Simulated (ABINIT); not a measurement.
# TlCl (Pm-3m): G0W0 with and without spin-orbit coupling

Aim: spinor G0W0 for TlCl (Pm-3m) beside the scalar-relativistic result.

Method: PBE and many-body steps on it, plane waves, in ABINIT 10.8.3.

The database entry behind the starting cell differs from later determinations by our own check (0.1 to 0.3 % short, probably kX units), so it need not match the best structure at ambient conditions.

## (1) The structure

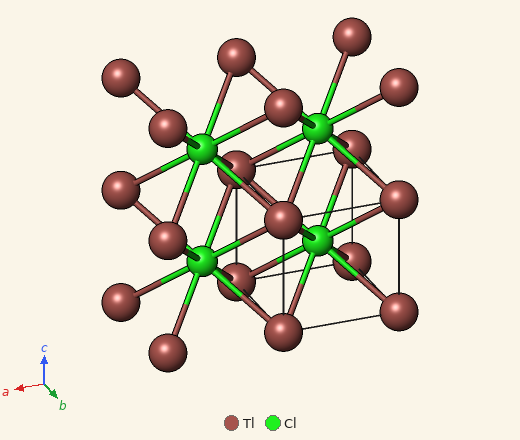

Start, viewed from a free direction; thallium brown, chlorine green. 2×1×2 cells are drawn. Some periodic images of atoms are drawn too.

The cell and positions come from the Crystallography Open Database and are kept as given unless a step says otherwise. Spin-orbit coupling is left out unless a step names it.

## (2) Empty states on the mesh, 4×4×4 mesh, 70 bands

This step: ABINIT 10.8.3; DFT, PBE, plane waves, norm-conserving pseudopotentials.

The sums over transitions need many empty states on a uniform mesh; this step solves for them.

run.abi

```
acell 3*1.0 Angstrom
rprim 
  3.834000000000 0.000000000000 0.000000000000
  0.000000000000 3.834000000000 0.000000000000
  0.000000000000 0.000000000000 3.834000000000
ntypat 2
znucl 81 17
natom 2
typat 1 2
xred 
  0.000000000000 0.000000000000 0.000000000000
  0.500000000000 0.500000000000 0.500000000000
pp_dirpath "pseudos"
pseudos "Tl.upf, Cl.upf"
ecut 34
ngkpt 4 4 4
nshiftk 1
shiftk 0 0 0
kptopt 1
chksymbreak 0
iscf -2
irdden 1
istwfk *1
nband 70
nbdbuf 6
tolwfr 1e-09
nstep 60
prtvol 0
indata_prefix "in"
outdata_prefix "out"
tmpdata_prefix "tmp"
```

Started as:

```
OMP_NUM_THREADS=1 mpirun -n 8 abinit run.abi > log
```

Numbers of over 12 decimals in the logs are rounded to 6 here.

Output:

```text
.Version 10.8.3 of ABINIT. v10.8.2 released Aug 2026.

 Symmetries : space group Pm -3 m (#221); Bravais cP (primitive cubic)
[... echo of the input left out ...]
== DATASET  1 ==================================================================
-   mpi_nproc: 8, omp_nthreads: 1 (-1 if OMP is not activated)
-    --> not optimal distribution: autoparal keyword recommended in input file <--

--- !DatasetInfo
iteration_state: {dtset: 1, }
dimensions: {natom: 2, nkpt: 10, mband: 70, nsppol: 1, nspinor: 1, nspden: 1, mpw: 3695, }
cutoff_energies: {ecut:  34.0, pawecutdg:  -1.0, }
[...]
1.49852    1.49852    1.54415    1.70757    1.74247    1.74247    1.75639    1.75639
   1.75639    1.82588    1.82588    1.82588    1.86886    1.86886    1.93791    1.94028
   1.94028    1.94028    1.97738    2.03330    2.03334    2.03347
 prteigrs : prtvol=0 or 1, do not print more k-points.

== END DATASET(S) ==============================================================
================================================================================

 -outvars: echo values of variables after computation  --------
            nband          70
             nkpt          10
          spgroup         221
 [... the other variables as echoed above ...]

 Calculation completed.
```

It took 13 s on 8 MPI ranks of Arm Neoverse V2, shared host; peak memory 0.52 GiB; 1.7 min of CPU time.

This step gave:

| Item | Value |
| --- | --- |
| gap | 2.082 eV |
| k of the valence top | 0.5, 0, 0 |
| k of the conduction bottom | 0.5, 0, 0 |
| least direct gap | 2.082 eV |
| k points computed | 10 |
| lowest point of the top converged band, above the valence top | 46.37 eV |

On this mesh the gap is 2.082 eV.

The density comes from a self-consistent run that is not shown.

## (3) Screening, 4×4×4 mesh, 64 bands, screening to 119.7 eV

The RPA dielectric matrix is built and inverted for each q.

This step: RPA screening on PBE, plane waves, norm-conserving pseudopotentials.

run.abi, as its differences from that of step 2:

```diff
@@ -20,10 +20,11 @@
 chksymbreak 0
-iscf -2
-irdden 1
 istwfk *1
-nband 70
-nbdbuf 6
-tolwfr 1e-09
-nstep 60
-prtvol 0
+occopt 1
+irdwfk 1
+optdriver 3
+nband 64
+ecuteps 4.4
+inclvkb 0
+awtr 1
+symchi 1
 indata_prefix "in"
```

Output:

```text
.Version 10.8.3 of ABINIT. v10.8.2 released Aug 2026.

 Symmetries : space group Pm -3 m (#221); Bravais cP (primitive cubic)
[... echo of the input left out ...]
== DATASET  1 ==================================================================
-   mpi_nproc: 8, omp_nthreads: 1 (-1 if OMP is not activated)

--- !DatasetInfo
iteration_state: {dtset: 1, }
dimensions: {natom: 2, nkpt: 10, mband: 64, nsppol: 1, nspinor: 1, nspden: 1, mpw: 3695, }
cutoff_energies: {ecut:  34.0, pawecutdg:  -1.0, }
electrons: {nelect:   2.80000000E+01, charge:   0.00000000E+00, occopt:   1.00000000E+00, tsmear:   1.00000000E-02, }

 SCREENING: Calculation of the susceptibility and dielectric matrices

 Based on a program developped by R.W. Godby, V. Olevano, G. Onida, and L. Reining.
 Incorporated in ABINIT by V. Olevano, G.-M. Rignanese, and M. Torrent.
.Using double precision arithmetic ; gwpc =  8

[... cell and pseudopotentials left out ...]
--------------------------------------------------------------------------------

 ==== K-mesh for the wavefunctions ====
 Number of points in the irreducible wedge :    10
[... list of points left out ...]
 Together with 48 symmetry operations and time-reversal symmetry
 yields    64 points in the full Brillouin Zone.

 ==== Q-mesh for the screening function ====
 Number of points in the irreducible wedge :    10
[... list of points left out ...]
 Together with 48 symmetry operations and time-reversal symmetry
 yields    64 points in the full Brillouin Zone.

 setmesh: FFT mesh size selected  =    25x   25x   25
          total number of points  =        15625

 vcoul_init : cutoff-mode = AUXILIARY_FUNCTION
 q-points for optical limit:   1
     1)      0.000010    0.000020    0.000030

- screening: taking advantage of time-reversal symmetry
- Maximum band index for partially occupied states nbvw = 14
- Remaining bands to be divided among processors   nbcw = 50
- Number of bands treated by each node ~6

 Number of electrons calculated from density =   28.0000; Expected =   28.0000
 average of density, n =  0.073622
 r_s =    1.4801
 omega_plasma =   26.1733 [eV]

 calculating chi0 at frequencies [eV] :
  1    0.000000E+00    0.000000E+00
  2    0.000000E+00    2.617328E+01

--------------------------------------------------------------------------------
  q-point number  1        q = ( 0.000000, 0.000000, 0.000000) [r.l.u.]
--------------------------------------------------------------------------------
[... chi0 elements left out ...]
 For q-point:  0.000010 0.000020 0.000030
  dielectric constant =   5.7263
  dielectric constant without local fields =   6.7151

  Average fulfillment of the sum rule on Im[epsilon] for q-point    1 :     52.66  [%]
[... wings left out ...]
  q-point number  2        q = ( 0.250000, 0.000000, 0.000000) [r.l.u.]
--------------------------------------------------------------------------------
[... chi0 elements left out ...]
  Average fulfillment of the sum rule on Im[epsilon] for q-point    2 :     71.48  [%]

 [... 8 further q-points ...]
```

It took 7.9 s on 8 MPI ranks; peak memory 1.1 GiB.

This step gave:

```
ε∞ with local fields, on this mesh, along the program's q direction : 5.726
the same without local fields                                       : 6.715
plasma frequency                                                    : 26.17 eV
plane waves in the screening matrix                                 : 171
```

Local fields lower ε∞ by 15 %. On a Γ-centred mesh this coarse the value itself is usually too large, while a short band sum pulls it down.

## (4) Scalar-relativistic

The self-energy is evaluated for the states that the input lists, and the levels follow from it, in one-shot runs by the linearised quasiparticle equation.

This step: G0W0 on PBE, plane waves, norm-conserving pseudopotentials.

run.abi, as its differences from that of step 3:

```diff
@@ -23,8 +23,17 @@
 irdwfk 1
-optdriver 3
+optdriver 4
 nband 64
+gwcalctyp 0
+ecutsigx 34
+symsigma 1
+nkptgw 2
+kptgw 
+  0.5000000000 0.0000000000 0.0000000000
+  0.0000000000 0.0000000000 0.0000000000
+bdgw 
+  12 17
+  12 16
 ecuteps 4.4
-inclvkb 0
-awtr 1
-symchi 1
+irdscr 1
+ppmodel 1
 indata_prefix "in"
```

Output:

```text
.Version 10.8.3 of ABINIT. v10.8.2 released Aug 2026.

 Symmetries : space group Pm -3 m (#221); Bravais cP (primitive cubic)
[... echo of the input left out ...]
== DATASET  1 ==================================================================
-   mpi_nproc: 8, omp_nthreads: 1 (-1 if OMP is not activated)

--- !DatasetInfo
iteration_state: {dtset: 1, }
dimensions: {natom: 2, nkpt: 10, mband: 64, nsppol: 1, nspinor: 1, nspden: 1, mpw: 3695, }
cutoff_energies: {ecut:  34.0, pawecutdg:  -1.0, }
electrons: {nelect:   2.80000000E+01, charge:   0.00000000E+00, occopt:   1.00000000E+00, tsmear:   1.00000000E-02, }

 SIGMA: Calculation of the GW corrections

 Based on a program developped by R.W. Godby, V. Olevano, G. Onida, and L. Reining.
 Incorporated in ABINIT by V. Olevano, G.-M. Rignanese, and M. Torrent.
.Using double precision arithmetic ; gwpc =  8

[... cell and pseudopotentials left out ...]
--------------------------------------------------------------------------------

 ==== K-mesh for the wavefunctions ====
 Number of points in the irreducible wedge :    10
[... list of points left out ...]
 Together with 48 symmetry operations and time-reversal symmetry
 yields    64 points in the full Brillouin Zone.

 ==== Q-mesh for screening function ====
 Number of points in the irreducible wedge :    10
[... list of points left out ...]
 Together with 48 symmetry operations and time-reversal symmetry
 yields    64 points in the full Brillouin Zone.

 vcoul_init : cutoff-mode = AUXILIARY_FUNCTION
 q-points for optical limit:   1
     1)      0.000010    0.000020    0.000030
 setmesh: FFT mesh size selected  =    40x   40x   40
          total number of points  =        64000

 Number of electrons calculated from density =   28.0000; Expected =   28.0000
 average of density, n =  0.073622
 r_s =    1.4801
 omega_plasma =   26.1733 [eV]

 === KS Band Gaps ===
  >>>> For spin  1
   Minimum direct gap =   2.0816 [eV], located at k-point      :   0.5000  0.0000  0.0000
   Fundamental gap    =   2.0816 [eV], Top of valence bands at :   0.5000  0.0000  0.0000
                                       Bottom of conduction at :   0.5000  0.0000  0.0000
 SIGMA fundamental parameters:
 PLASMON POLE MODEL  1
 number of plane-waves for SigmaX                 3695
 number of plane-waves for SigmaC and W            171
 number of plane-waves for wavefunctions          3695
 number of bands                                    64
 number of independent spin polarizations            1
 number of spinorial components                      1
 number of k-points in IBZ                          10
 number of q-points in IBZ                          10
 number of symmetry operations                      48
 number of k-points in BZ                           64
 number of q-points in BZ                           64
 number of frequencies for dSigma/dE                 9
 frequency step for dSigma/dE [eV]                0.25
 number of omega for Sigma on real axis              0
 max omega for Sigma on real axis  [eV]           0.00
 zcut for avoiding poles [eV]                     0.10

 EPSILON^-1 parameters (SCR file):
 dimension of the eps^-1 matrix on file            171
 dimension of the eps^-1 matrix used               171
 number of plane-waves for wavefunctions          3695
 number of bands                                    64
 number of q-points in IBZ                          10
 number of frequencies                               2
 number of real frequencies                          1
 number of imag frequencies                          1

 matrix elements of self-energy operator (all in [eV])

 Perturbative Calculation

--- !SelfEnergy_ee
iteration_state: {dtset: 1, }
kpoint     : [   0.500,    0.000,    0.000, ]
spin       : 1
KS_gap     :    2.082
QP_gap     :    3.174
Delta_QP_KS:    1.093
data: !SigmaeeData |
     Band     E0 <VxcDFT>   SigX SigC(E0)      Z dSigC/dE  Sig(E)    E-E0       E
       12   3.031 -14.475 -18.756   3.250   0.781  -0.281 -15.280  -0.805   2.227
       13   3.031 -14.475 -18.756   3.250   0.781  -0.281 -15.280  -0.805   2.227
       14   4.127 -14.751 -17.532   1.986   0.799  -0.251 -15.387  -0.635   3.492
       15   6.209  -9.276  -5.793  -2.935   0.835  -0.197  -8.819   0.457   6.666
       16  10.684 -10.266  -5.606  -3.542   0.829  -0.207  -9.340   0.926  11.610
       17  10.684 -10.266  -5.606  -3.542   0.829  -0.207  -9.340   0.926  11.610

--- !SelfEnergy_ee
iteration_state: {dtset: 1, }
kpoint     : [   0.000,    0.000,    0.000, ]
spin       : 1
KS_gap     :    9.325
QP_gap     :   10.697
Delta_QP_KS:    1.371
data: !SigmaeeData |
     Band     E0 <VxcDFT>   SigX SigC(E0)      Z dSigC/dE  Sig(E)    E-E0       E
       12   2.600 -13.758 -18.142   3.278   0.781  -0.281 -14.621  -0.864   1.737
       13   2.600 -13.758 -18.142   3.278   0.781  -0.281 -14.621  -0.864   1.737
       14   2.600 -13.758 -18.142   3.278   0.781  -0.281 -14.621  -0.864   1.737
       15  11.926  -8.940  -4.482  -3.846   0.830  -0.205  -8.432   0.508  12.433
       16  11.926  -8.940  -4.482  -3.846   0.830  -0.205  -8.432   0.508  12.433

== END DATASET(S) ==============================================================
================================================================================

 -outvars: echo values of variables after computation  --------
           etotal      0.0000000000E+00
            nband          64
             nkpt          10
          spgroup         221
 [... the other variables as echoed above ...]

 Calculation completed.
```

The job ended after 4.3 s (8 MPI ranks; peak memory 0.94 GiB; 34 s of CPU time).

This step gave:

```yaml
g0w0_gap_on_the_points_computed: 3.174 eV
starting_gap_on_the_mesh: 2.082 eV
k_of_the_valence_top: 0.5, 0, 0
k_of_the_conduction_bottom: 0.5, 0, 0
z_at_the_valence_top: 0.799
z_at_the_conduction_bottom: 0.835
least_direct_g0w0_gap_on_the_computed_points: 3.174 eV
```

The gap on the mesh goes from 2.08 eV to 3.17 eV, a correction of +1.09 eV.

## (5) Empty states on the mesh, 4×4×4 mesh, 140 bands

This step: DFT, PBE with spin-orbit coupling, plane waves, norm-conserving pseudopotentials.

run.abi, as its differences from that of step 4:

```diff
@@ -15,2 +15,3 @@
 ecut 34
+nspinor 2
 ngkpt 4 4 4
@@ -20,20 +21,10 @@
 chksymbreak 0
+iscf -2
+irdden 1
 istwfk *1
-occopt 1
-irdwfk 1
-optdriver 4
-nband 64
-gwcalctyp 0
-ecutsigx 34
-symsigma 1
-nkptgw 2
-kptgw 
-  0.5000000000 0.0000000000 0.0000000000
-  0.0000000000 0.0000000000 0.0000000000
-bdgw 
-  12 17
-  12 16
-ecuteps 4.4
-irdscr 1
-ppmodel 1
+nband 140
+nbdbuf 12
+tolwfr 1e-09
+nstep 60
+prtvol 0
 indata_prefix "in"
```

Output:

```text
.Version 10.8.3 of ABINIT. v10.8.2 released Aug 2026.

 Symmetries : space group Pm -3 m (#221); Bravais cP (primitive cubic)
[... echo of the input left out ...]
== DATASET  1 ==================================================================
-   mpi_nproc: 8, omp_nthreads: 1 (-1 if OMP is not activated)
-    --> not optimal distribution: autoparal keyword recommended in input file <--

--- !DatasetInfo
iteration_state: {dtset: 1, }
dimensions: {natom: 2, nkpt: 10, mband: 140, nsppol: 1, nspinor: 2, nspden: 1, mpw: 3695, }
cutoff_energies: {ecut:  34.0, pawecutdg:  -1.0, }
[...]
1.86898    1.86898    1.86898    1.86898    1.93820    1.93820    1.94044    1.94044
   1.94044    1.94044    1.94044    1.94044    1.97782    1.97782    2.00914    2.00914
   2.00914    2.00914    2.00937    2.01012
 prteigrs : prtvol=0 or 1, do not print more k-points.

== END DATASET(S) ==============================================================
================================================================================

 -outvars: echo values of variables after computation  --------
            nband         140
             nkpt          10
          spgroup         221
 [... the other variables as echoed above ...]

 Calculation completed.
```

It took 84 s on 8 MPI ranks; peak memory 0.71 GiB; 11 min of CPU time.

Numbers from this step:

```
gap                                                           : 1.599 eV
k of the valence top                                          : 0.5, 0, 0
k of the conduction bottom                                    : 0.5, 0.5, 0.5
least direct gap                                              : 1.899 eV
k points computed                                             : 10
lowest point of the top converged band, above the valence top : 46.31 eV
```

On this mesh the gap is 1.599 eV.

The density comes from a self-consistent run that is not shown, made with spin-orbit coupling and fully relativistic files.

## (6) Screening, 4×4×4 mesh, 128 bands, screening to 119.7 eV

This step: RPA screening on PBE with spin-orbit coupling, plane waves, norm-conserving pseudopotentials.

run.abi, as its differences from that of step 5:

```diff
@@ -21,10 +21,11 @@
 chksymbreak 0
-iscf -2
-irdden 1
 istwfk *1
-nband 140
-nbdbuf 12
-tolwfr 1e-09
-nstep 60
-prtvol 0
+occopt 1
+irdwfk 1
+optdriver 3
+nband 128
+ecuteps 4.4
+inclvkb 0
+awtr 1
+symchi 1
 indata_prefix "in"
```

Output:

```text
.Version 10.8.3 of ABINIT. v10.8.2 released Aug 2026.

 Symmetries : space group Pm -3 m (#221); Bravais cP (primitive cubic)
[... echo of the input left out ...]
== DATASET  1 ==================================================================
-   mpi_nproc: 8, omp_nthreads: 1 (-1 if OMP is not activated)

--- !DatasetInfo
iteration_state: {dtset: 1, }
dimensions: {natom: 2, nkpt: 10, mband: 128, nsppol: 1, nspinor: 2, nspden: 1, mpw: 3695, }
cutoff_energies: {ecut:  34.0, pawecutdg:  -1.0, }
electrons: {nelect:   2.80000000E+01, charge:   0.00000000E+00, occopt:   1.00000000E+00, tsmear:   1.00000000E-02, }

 SCREENING: Calculation of the susceptibility and dielectric matrices

 Based on a program developped by R.W. Godby, V. Olevano, G. Onida, and L. Reining.
 Incorporated in ABINIT by V. Olevano, G.-M. Rignanese, and M. Torrent.
.Using double precision arithmetic ; gwpc =  8

[... cell and pseudopotentials left out ...]
--------------------------------------------------------------------------------

 ==== K-mesh for the wavefunctions ====
 Number of points in the irreducible wedge :    10
[... list of points left out ...]
 Together with 48 symmetry operations and time-reversal symmetry
 yields    64 points in the full Brillouin Zone.

 ==== Q-mesh for the screening function ====
 Number of points in the irreducible wedge :    10
[... list of points left out ...]
 Together with 48 symmetry operations and time-reversal symmetry
 yields    64 points in the full Brillouin Zone.

 setmesh: FFT mesh size selected  =    25x   25x   25
          total number of points  =        15625

 vcoul_init : cutoff-mode = AUXILIARY_FUNCTION
 q-points for optical limit:   1
     1)      0.000010    0.000020    0.000030

- screening: taking advantage of time-reversal symmetry
- Maximum band index for partially occupied states nbvw = 28
- Remaining bands to be divided among processors   nbcw = 100
- Number of bands treated by each node ~12

 Number of electrons calculated from density =   28.0000; Expected =   28.0000
 average of density, n =  0.073622
 r_s =    1.4801
 omega_plasma =   26.1733 [eV]

 calculating chi0 at frequencies [eV] :
  1    0.000000E+00    0.000000E+00
  2    0.000000E+00    2.617328E+01

--------------------------------------------------------------------------------
  q-point number  1        q = ( 0.000000, 0.000000, 0.000000) [r.l.u.]
--------------------------------------------------------------------------------
[... chi0 elements left out ...]
 For q-point:  0.000010 0.000020 0.000030
  dielectric constant =   6.1941
  dielectric constant without local fields =   7.2705

  Average fulfillment of the sum rule on Im[epsilon] for q-point    1 :     54.10  [%]
[... wings left out ...]
  q-point number  2        q = ( 0.250000, 0.000000, 0.000000) [r.l.u.]
--------------------------------------------------------------------------------
[... chi0 elements left out ...]
  Average fulfillment of the sum rule on Im[epsilon] for q-point    2 :     76.22  [%]

 [... 8 further q-points ...]
```

Wall time 59 s (8 MPI ranks); peak memory 2.5 GiB.

This step gave:

| Quantity | Value |
| --- | --- |
| ε∞ with local fields, on this mesh, along the program's q direction | 6.194 |
| the same without local fields | 7.271 |
| plasma frequency | 26.17 eV |
| plane waves in the screening matrix | 171 |

(Part 1 of 2 ends here.)

[Paths, hosts, dates, memory and timing lines, banners, echoed tables and standing remarks are left out of the program output.]

[Logs are printed without paths, hosts, clocks, repeated set-up lines and the standing remarks that a program may print on its own settings, such as how far it seeks lower states.]

[Runs of the session that timed out or met a known fault of the program may be left out.]

[Hosts, paths, dates, database ids (printed as entryN), source tags and the programs' standing remarks are cut or masked in the printed files.]

[G0W0 gaps are taken among the corrected bands and points alone; a level outside them can change the order at an edge.]

[Where the unnamed code stands beside ABINIT at settings called matched, ABINIT's density can come from a denser mesh and the files from another edition; pairs whose starting gaps differed by over 0.03 eV were left out, so agreement reads better than it is.]
